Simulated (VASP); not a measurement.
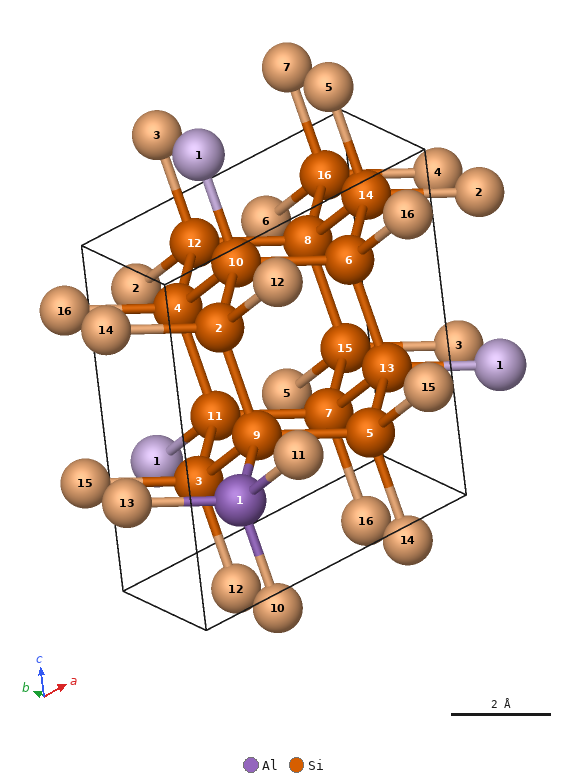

The structure as given in the input (ball-and-stick view of the cell of the calculation, seen slightly off an axis; neighbours outside the cell are drawn fainter; atoms are numbered from 1 in the order of the input). Near neighbours in the crystal (not all of them lie inside the picture): Al has 4 Si at 2.36 Å; Si has 4 Si at 2.36 Å; Si has 1 Al at 2.36 Å and 3 Si at 2.36 Å.

## Run report: AlSi₁₅, single-point calculation

- system: AlSi₁₅ (defect cell, 16 atoms in the cell)
- method: Kohn-Sham DFT of a periodic cell, PBE, VASP PAW PBE potentials, recommended, no spin polarisation (VASP 6.6.1)

The structure derives from a Materials Project entry. It belongs to a series of runs on one base structure; here: grid = ENCUT=350 dk=0.45 cell=2x2x2 ISMEAR=0 SIGMA=0.05 LREAL=Auto EDIFF=1e-06.

INCAR
```
SYSTEM = AlSi15
PREC = Accurate
ENCUT = 350
EDIFF = 1E-6
ISMEAR = 0
SIGMA = 0.05
LREAL = Auto
LASPH = .TRUE.
NELM = 120
ALGO = Fast
ISIF = 2
LWAVE = .FALSE.
LCHARG = .FALSE.
GGA = PE
NBANDS = 40
```

KPOINTS
```
Automatic mesh
0
G
  3 3 3
  0 0 0
```

POSCAR
```
AlSi15
1.0
    0.0000000000      5.4437023730      5.4437023730
    5.4437023730      0.0000000000      5.4437023730
    5.4437023730      5.4437023730      0.0000000000
Al Si
1 15
Direct
    0.2500000000      0.2500000000      0.2500000000
    0.2500000000      0.2500000000      0.7500000000
    0.2500000000      0.7500000000      0.2500000000
    0.2500000000      0.7500000000      0.7500000000
    0.7500000000      0.2500000000      0.2500000000
    0.7500000000      0.2500000000      0.7500000000
    0.7500000000      0.7500000000      0.2500000000
    0.7500000000      0.7500000000      0.7500000000
    0.3750000000      0.3750000000      0.3750000000
    0.3750000000      0.3750000000      0.8750000000
    0.3750000000      0.8750000000      0.3750000000
    0.3750000000      0.8750000000      0.8750000000
    0.8750000000      0.3750000000      0.3750000000
    0.8750000000      0.3750000000      0.8750000000
    0.8750000000      0.8750000000      0.3750000000
    0.8750000000      0.8750000000      0.8750000000
```

Command:
```bash
cat potpaw_PBE.64/Al/POTCAR potpaw_PBE.64/Si/POTCAR > POTCAR
mpirun -np 1 vasp_std > vasp.out
```

OSZICAR
```
N       E                     dE             d eps       ncg     rms          rms(c)
DAV:   1     0.126429701641E+03    0.12643E+03   -0.18993E+04   320   0.939E+02
DAV:   2    -0.744608300361E+02   -0.20089E+03   -0.19170E+03   392   0.160E+02
DAV:   3    -0.849405127790E+02   -0.10480E+02   -0.10311E+02   408   0.357E+01
DAV:   4    -0.851456649146E+02   -0.20515E+00   -0.20447E+00   400   0.620E+00
DAV:   5    -0.851522694517E+02   -0.66045E-02   -0.66023E-02   400   0.101E+00    0.133E+01
RMM:   6    -0.841767406457E+02    0.97553E+00   -0.61267E-01   325   0.237E+00    0.810E+00
RMM:   7    -0.837637972900E+02    0.41294E+00   -0.14235E+00   361   0.378E+00    0.579E-01
RMM:   8    -0.837726786172E+02   -0.88813E-02   -0.12860E-01   353   0.143E+00    0.272E-01
RMM:   9    -0.837777611739E+02   -0.50826E-02   -0.32150E-02   375   0.658E-01    0.239E-01
RMM:  10    -0.837783857386E+02   -0.62456E-03   -0.48583E-03   365   0.296E-01    0.862E-02
RMM:  11    -0.837786199428E+02   -0.23420E-03   -0.15914E-03   386   0.164E-01    0.660E-02
RMM:  12    -0.837786486405E+02   -0.28698E-04   -0.27024E-04   406   0.690E-02    0.453E-02
RMM:  13    -0.837786572702E+02   -0.86297E-05   -0.89113E-05   385   0.356E-02    0.192E-02
RMM:  14    -0.837786585055E+02   -0.12353E-05   -0.19671E-05   384   0.184E-02    0.134E-02
RMM:  15    -0.837786590846E+02   -0.57911E-06   -0.69217E-06   321   0.102E-02
   1 F= -.83778659E+02 E0= -.83770947E+02  d E =-.154236E-01
```

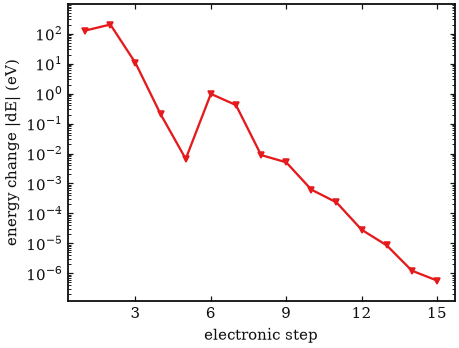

Convergence of the self-consistent field: energy change |dE| against the electronic step. It takes 15 electronic steps. The density is held fixed in the first few steps, and dE rises again when its update begins.

Parts of OUTCAR
```
SYSTEM = AlSi15
   PREC = Accurate
   ENCUT = 350
   EDIFF = 1E-6
   ISMEAR = 0
   LREAL = Auto
   LASPH = .TRUE.
   NELM = 120
   ISIF = 2
   GGA = PE

 Found      4 irreducible k-points:

 Following reciprocal coordinates:
            Coordinates               Weight
  0.000000  0.000000  0.000000      1.000000
  0.333333  0.000000  0.000000      8.000000
  0.333333  0.333333  0.000000      6.000000
 -0.333333  0.333333  0.000000     12.000000
   k-points           NKPTS =      4   k-points in BZ     NKDIM =      4   number of bands    NBANDS=     40
   number of dos      NEDOS =    301   number of ions     NIONS =     16
   total plane-waves  NPLWV = 110592
   dimension x,y,z NGX =    48 NGY =   48 NGZ =   48
   dimension x,y,z NGXF=    96 NGYF=   96 NGZF=   96
   ions per type =               1  15
   NGX,Y,Z   is equivalent  to a cutoff of  10.37, 10.37, 10.37 a.u.
   NGXF,Y,Z  is equivalent  to a cutoff of  20.73, 20.73, 20.73 a.u.
 SYSTEM =  AlSi15
   PREC   = accura    normal or accurate (medium, high low for compatibility)
   ISTART =      0    job   : 0-new  1-cont  2-samecut
   ICHARG =      2    charge: 1-file 2-atom 10-const
   ISPIN  =      1    spin polarized calculation?
   LNONCOLLINEAR =      F non collinear calculations
   LSORBIT =      F    spin-orbit coupling
   LASPH  =      T    aspherical Exc in radial PAW
   ENCUT  =  350.0 eV  25.72 Ry    5.07 a.u.  11.74 11.74 11.74*2*pi/ulx,y,z
   NELM   =    120;   NELMIN=  2; NELMDL= -5     # of ELM steps
   EDIFF  = 0.1E-05   stopping-criterion for ELM
   LREAL  =      T    real-space projection
   EDIFFG = 0.1E-04   stopping-criterion for IOM
   NSW    =      0    number of steps for IOM
   IBRION =     -1    ionic relax: 0-MD 1-quasi-New 2-CG
   NFREE  =      0    steps in history (QN), initial steepest desc. (CG)
   ISIF   =      2    stress and relaxation
   ISYM   =      2    0-nonsym 1-usesym 2-fastsym
   POTIM  = 0.5000    time-step for ionic-motion
   TEBEG  =    0.0;   TEEND  =   0.0 temperature during run
   PSTRESS=    0.0 pullay stress
   NELECT =      63.0000    total number of electrons
   NUPDOWN=      -1.0000    fix difference up-down
   EMIN   =  10.00;   EMAX   =-10.00  energy-range for DOS
   EFERMI =   0.00;   METHOD = LEGACY
   ISMEAR =     0;   SIGMA  =   0.05  broadening in eV -4-tet -1-fermi 0-gaus
   EFERMI_NEDOS =   21; number of points for ismear=-14 and -15
   IALGO  =     68    algorithm
   IMIX   =      4    mixing-type and parameters
     AMIX     =   0.40;   BMIX     =  1.00
     AMIX_MAG =   1.60;   BMIX_MAG =  1.00
  volume/ion in A,a.u.               =      20.16       136.08
  Fermi-wavevector in a.u.,A,eV,Ry     =   0.949768  1.794800 12.273249  0.902058
  Thomas-Fermi vector in A             =   2.078081
   LORBIT       =      0    0 simple, 1 ext, 2 COOP (PROOUT), +10 PAW based schemes
   GGA     = PE    functional components
   LHFCALC =     F    Hartree Fock is set to
   AEXX    =    0.0000 exact exchange contribution
   IVDW    =     0    specifies the selected vdW correction
   LEPSILON=     F    determine dielectric tensor
   LRPA    =     F    only Hartree local field effects (RPA)
 non-spin polarized calculation
 RMM-DIIS sequential band-by-band and
 Gauss-broadening in eV      SIGMA  =   0.05
  energy-cutoff  :      350.00
  volume of cell :      322.64
 maximum number of plane-waves:      4813
   NGX = 23   NGY = 23   NGZ = 23

 number of electron      62.9999991 magnetization

 Free energy of the ion-electron system (eV)
  ---------------------------------------------------
  ext. energy  EPLUGINS =         0.00000000
  ---------------------------------------------------
  free energy    TOTEN  =       -83.77865908 eV

  energy without entropy =      -83.76323548  energy(sigma->0) =      -83.77094728

 E-fermi :   5.5600     XC(G=0):  -9.3700     alpha+bet :-11.9117

 val. band max:        5.4210334921   @ k =  -0.3333   0.3333   0.0000
 cond. band min:       5.5742624261   @ k =   0.3333   0.0000   0.0000
 fundamental gap:      0.1532289340
 Fermi energy:         5.5600438258

 k-point     1 :       0.0000    0.0000    0.0000
  band No.  band energies     occupation
      1      -6.1242      2.00000
      2      -3.8970      2.00000
      3      -3.8970      2.00000
      4      -3.8970      2.00000
      5      -3.5011      2.00000
      6      -2.1137      2.00000
      7      -2.1137      2.00000
      8      -2.0347      2.00000
      9      -2.0347      2.00000
     10      -2.0347      2.00000
     11      -1.5997      2.00000
     12      -1.1468      2.00000
     13      -1.1468      2.00000
     14      -1.1468      2.00000
     15      -0.1806      2.00000
     16       2.8568      2.00000
     17       2.8568      2.00000
     18       2.8568      2.00000
     19       3.0661      2.00000
     20       3.0661      2.00000
     21       3.0661      2.00000
     22       4.4980      2.00000
     23       4.4980      2.00000
     24       4.4980      2.00000
     25       4.5030      2.00000
     26       4.5030      2.00000
     27       4.8847      2.00000
     28       4.8847      2.00000
     29       4.8847      2.00000
     30       5.9733      0.00000
     31       5.9733      0.00000
     32       5.9733      0.00000
     33       6.4475      0.00000
     34       6.4475      0.00000
     35       6.5031      0.00000
     36       6.5031      0.00000
     37       6.5031      0.00000
     38       6.5390      0.00000
     39       7.2482      0.00000
     40       7.2482      0.00000

 k-point     2 :       0.3333    0.0000    0.0000
  band No.  band energies     occupation
      1      -5.7750      2.00000
      2      -4.7568      2.00000
      3      -3.7377      2.00000
      4      -3.7377      2.00000
      5      -3.5459      2.00000
      6      -3.1417      2.00000
      7      -3.1417      2.00000
      8      -2.5537      2.00000
      9      -0.9052      2.00000
     10      -0.9010      2.00000
     11      -0.9010      2.00000
     12      -0.7153      2.00000
     13      -0.7153      2.00000
     14       0.0061      2.00000
     15       0.7618      2.00000
     16       2.1250      2.00000
     17       2.1250      2.00000
     18       2.2789      2.00000
     19       2.9497      2.00000
     20       2.9497      2.00000
     21       3.1168      2.00000
     22       3.1508      2.00000
     23       3.2972      2.00000
     24       3.2972      2.00000
     25       3.8645      2.00000
     26       3.9288      2.00000
     27       4.1315      2.00000
     28       4.1315      2.00000
     29       4.8407      2.00000
     30       4.8407      2.00000
     31       5.5743      0.68756
     32       5.5743      0.68756
     33       6.8097      0.00000
     34       6.8097      0.00000
     35       6.8740      0.00000
     36       7.5313      0.00000
     37       7.7882      0.00000
     38       7.7882      0.00000
     39       7.8633      0.00000
     40       8.4619      0.00000

 k-point     3 :       0.3333    0.3333    0.0000
  band No.  band energies     occupation
      1      -5.6542      2.00000
      2      -4.3249      2.00000
      3      -4.1105      2.00000
      4      -4.1105      2.00000
      5      -4.1074      2.00000
      6      -3.5579      2.00000
      7      -1.9978      2.00000
      8      -1.9113      2.00000
      9      -1.9113      2.00000
     10      -1.4148      2.00000
     11      -0.2281      2.00000
     12      -0.2191      2.00000
     13      -0.2191      2.00000
     14       0.1757      2.00000
     15       1.1907      2.00000
     16       2.0828      2.00000
     17       2.1538      2.00000
     18       2.1538      2.00000
     19       2.2013      2.00000
     20       2.6770      2.00000
     21       2.7557      2.00000
     22       2.7557      2.00000
     23       3.0218      2.00000
     24       3.4005      2.00000
     25       3.4005      2.00000
     26       4.0593      2.00000
     27       4.4028      2.00000
     28       4.4075      2.00000
     29       4.4302      2.00000
     30       4.4302      2.00000
     31       5.0688      2.00000
     32       5.0688      2.00000
     33       6.5126      0.00000
     34       7.4697      0.00000
     35       7.7464      0.00000
     36       8.1411      0.00000
     37       8.1418      0.00000
     38       8.3167      0.00000
     39       8.4643      0.00000
     40       8.4822      0.00000

 k-point     4 :      -0.3333    0.3333    0.0000
  band No.  band energies     occupation
      1      -5.2313      2.00000
      2      -4.9131      2.00000
      3      -4.7286      2.00000
      4      -3.9272      2.00000
      5      -3.7173      2.00000
      6      -2.9481      2.00000
      7      -2.9215      2.00000
      8      -2.4814      2.00000
      9      -1.0738      2.00000
     10      -1.0083      2.00000
     11      -0.7173      2.00000
     12       0.1257      2.00000
     13       0.4471      2.00000
     14       1.2630      2.00000
     15       1.3781      2.00000
     16       1.6814      2.00000
     17       1.7271      2.00000
     18       1.8884      2.00000
     19       2.1460      2.00000
     20       2.2257      2.00000
     21       2.5734      2.00000
     22       3.0184      2.00000
     23       3.0406      2.00000
     24       3.3944      2.00000
     25       3.4242      2.00000
     26       3.5395      2.00000
     27       3.6423      2.00000
     28       3.8701      2.00000
     29       3.9648      2.00000
     30       4.3138      2.00000
     31       4.3160      2.00000
     32       5.4210      1.99992
     33       7.3138      0.00000
     34       7.7032      0.00000
     35       7.8461      0.00000
     36       8.5634      0.00000
     37       8.6464      0.00000
     38       8.9000      0.00000
     39       9.0855      0.00000
     40       9.1793      0.00000

------------------------ aborting loop because EDIFF is reached ----------------------------------------

  FORCE on cell =-STRESS in cart. coord.  units (eV):
  Direction    XX          YY          ZZ          XY          YZ          ZX
  --------------------------------------------------------------------------------------
  -------------------------------------------------------------------------------------
  Total        5.8176836      5.8176836      5.8176836      0.0000000      0.0000000      0.0000000
  in kB       28.8900017     28.8900017     28.8900017      0.0000000      0.0000000      0.0000000
  external PRESSURE =      28.8900017 kB  Pullay stress =       0.0000000 kB

 VOLUME and BASIS-vectors are now :
 -----------------------------------------------------------------------------
  energy-cutoff  :      350.00
  volume of cell :      322.64
      direct lattice vectors                 reciprocal lattice vectors
     0.000000000  5.443702373  5.443702373    -0.091849254  0.091849254  0.091849254
     5.443702373  0.000000000  5.443702373     0.091849254 -0.091849254  0.091849254
     5.443702373  5.443702373  0.000000000     0.091849254  0.091849254 -0.091849254

 POSITION                                       TOTAL-FORCE (eV/Angst)
 -----------------------------------------------------------------------------------
      2.72185      2.72185      2.72185        -0.000000     -0.000000      0.000000
      5.44370      5.44370      2.72185         0.000000     -0.000000      0.190129
      5.44370      2.72185      5.44370         0.000000      0.190129      0.000000
      8.16555      5.44370      5.44370        -0.190129     -0.000000      0.000000
      2.72185      5.44370      5.44370         0.190129     -0.000000      0.000000
      5.44370      8.16555      5.44370         0.000000     -0.190129      0.000000
      5.44370      5.44370      8.16555         0.000000     -0.000000     -0.190129
      8.16555      8.16555      8.16555         0.000000     -0.000000      0.000000
      4.08278      4.08278      4.08278         0.416914      0.416914      0.416914
      6.80463      6.80463      4.08278        -0.416914     -0.416914      0.416914
      6.80463      4.08278      6.80463        -0.416914      0.416914     -0.416914
      9.52648      6.80463      6.80463         0.008628     -0.008628     -0.008628
      4.08278      6.80463      6.80463         0.416914     -0.416914     -0.416914
      6.80463      9.52648      6.80463        -0.008628      0.008628     -0.008628
      6.80463      6.80463      9.52648        -0.008628     -0.008628      0.008628
      9.52648      9.52648      9.52648         0.008628      0.008628      0.008628
 -----------------------------------------------------------------------------------
    total drift:                               -0.000002     -0.000002     -0.000002

  FREE ENERGIE OF THE ION-ELECTRON SYSTEM (eV)
  ---------------------------------------------------
  free  energy   TOTEN  =       -83.7786590846 eV

  energy  without entropy=      -83.7632354760  energy(sigma->0) =      -83.77094728
```

CONTCAR
```
AlSi15
   1.00000000000000
     0.0000000000000000    5.4437023729999998    5.4437023729999998
     5.4437023729999998    0.0000000000000000    5.4437023729999998
     5.4437023729999998    5.4437023729999998    0.0000000000000000
  Al              Si
     1    15
Direct
     0.2500000000000000    0.2500000000000000    0.2500000000000000
     0.2500000000000000    0.2500000000000000    0.7500000000000000
     0.2500000000000000    0.7500000000000000    0.2500000000000000
     0.2500000000000000    0.7500000000000000    0.7500000000000000
     0.7500000000000000    0.2500000000000000    0.2500000000000000
     0.7500000000000000    0.2500000000000000    0.7500000000000000
     0.7500000000000000    0.7500000000000000    0.2500000000000000
     0.7500000000000000    0.7500000000000000    0.7500000000000000
     0.3750000000000000    0.3750000000000000    0.3750000000000000
     0.3750000000000000    0.3750000000000000    0.8750000000000000
     0.3750000000000000    0.8750000000000000    0.3750000000000000
     0.3750000000000000    0.8750000000000000    0.8750000000000000
     0.8750000000000000    0.3750000000000000    0.3750000000000000
     0.8750000000000000    0.3750000000000000    0.8750000000000000
     0.8750000000000000    0.8750000000000000    0.3750000000000000
     0.8750000000000000    0.8750000000000000    0.8750000000000000

  0.00000000E+00  0.00000000E+00  0.00000000E+00
  0.00000000E+00  0.00000000E+00  0.00000000E+00
  0.00000000E+00  0.00000000E+00  0.00000000E+00
  0.00000000E+00  0.00000000E+00  0.00000000E+00
  0.00000000E+00  0.00000000E+00  0.00000000E+00
  0.00000000E+00  0.00000000E+00  0.00000000E+00
  0.00000000E+00  0.00000000E+00  0.00000000E+00
  0.00000000E+00  0.00000000E+00  0.00000000E+00
  0.00000000E+00  0.00000000E+00  0.00000000E+00
  0.00000000E+00  0.00000000E+00  0.00000000E+00
  0.00000000E+00  0.00000000E+00  0.00000000E+00
  0.00000000E+00  0.00000000E+00  0.00000000E+00
  0.00000000E+00  0.00000000E+00  0.00000000E+00
  0.00000000E+00  0.00000000E+00  0.00000000E+00
  0.00000000E+00  0.00000000E+00  0.00000000E+00
  0.00000000E+00  0.00000000E+00  0.00000000E+00
```

Key numbers

```tsv
quantity	value
outcome	converged
electrons treated	63
free energy	−83.7787 eV
Fermi energy	5.560 eV
gap on the k-point mesh	none (metallic)
pressure	2.89 GPa
largest force (length of the vector)	0.722 eV/Å
hardware	1 thread of Intel Xeon @ 2.50GHz (Skylake/Cascade Lake), 128 GiB of memory available, shared host
wall time	56 s
peak memory	0.31 GiB
```

Notes

Settings chosen away from the usual ones: grid = ENCUT=350 dk=0.45 cell=2x2x2 ISMEAR=0 SIGMA=0.05 LREAL=Auto EDIFF=1e-06. The settings depart from the standard set-up of this series, which can bear on the numbers.
